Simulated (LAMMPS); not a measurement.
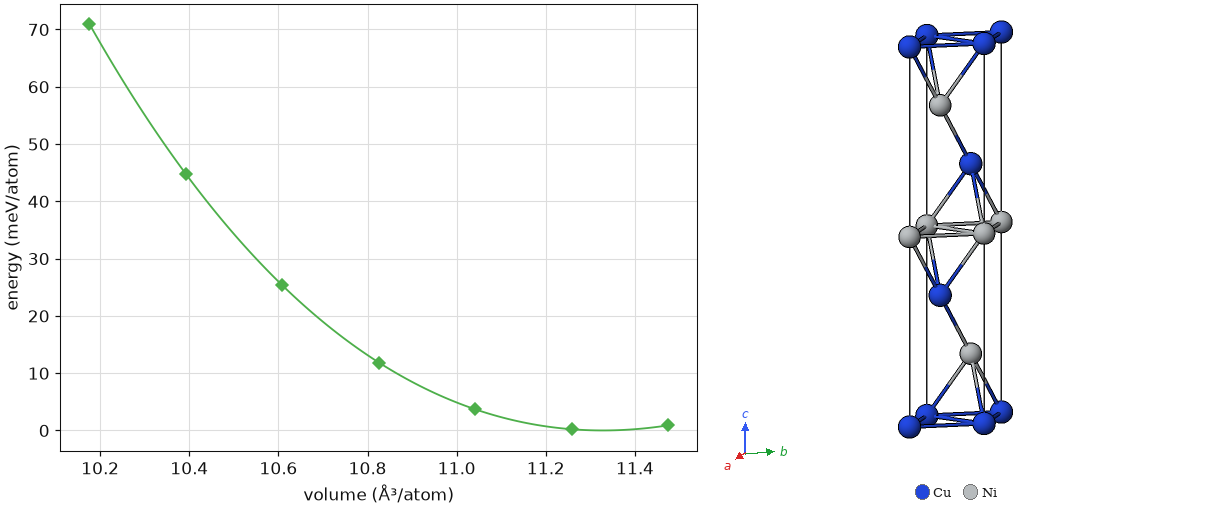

The figure shows the energy against volume for CuNi, space group R-3m (No. 166). The conventional cell is drawn beside the plot.

Structure:
```
CELL_PARAMETERS angstrom
1.23899 0.71533 4.07152
-1.23899 0.71533 4.07152
0.00000 -1.43066 4.07152
ATOMIC_POSITIONS crystal
Cu 0.00000 0.00000 0.00000
Ni 0.50000 0.50000 0.50000
```

How it was computed, with LAMMPS 22 Jul 2025 update 4: interatomic potential or force field; energies at scaled volumes of the given cell, shape and fractions fixed unless a setting frees them, counted from the fit's minimum, third-order Birch-Murnaghan fit.

- method: EAM
- potentials: Zhou04_create_eam

From this curve and the settings, what does the calculation give for the pressure at the same points?

The pressure falls from 21.93 GPa at volume 10.18 Å³/atom to −1.64 GPa at 11.48 Å³/atom, and changes sign near 11.34 Å³/atom.

```json
{"volume (Å³/atom)": "10.18", "pressure (GPa)": "21.93"}
{"volume (Å³/atom)": "10.39", "pressure (GPa)": "16.81"}
{"volume (Å³/atom)": "10.61", "pressure (GPa)": "12.14"}
{"volume (Å³/atom)": "10.83", "pressure (GPa)": "7.93"}
{"volume (Å³/atom)": "11.04", "pressure (GPa)": "4.19"}
{"volume (Å³/atom)": "11.26", "pressure (GPa)": "0.90"}
{"volume (Å³/atom)": "11.48", "pressure (GPa)": "-1.64"}
```

Keep in mind: cross terms by mixing rule; shape and atomic fractions are frozen while scaling, which makes layered, chain and framework solids too stiff.

The LAMMPS run behind this took 0.19 s of wall time on one thread of Intel Xeon Platinum 8488C (Sapphire Rapids). The host was shared, so the time is rough.
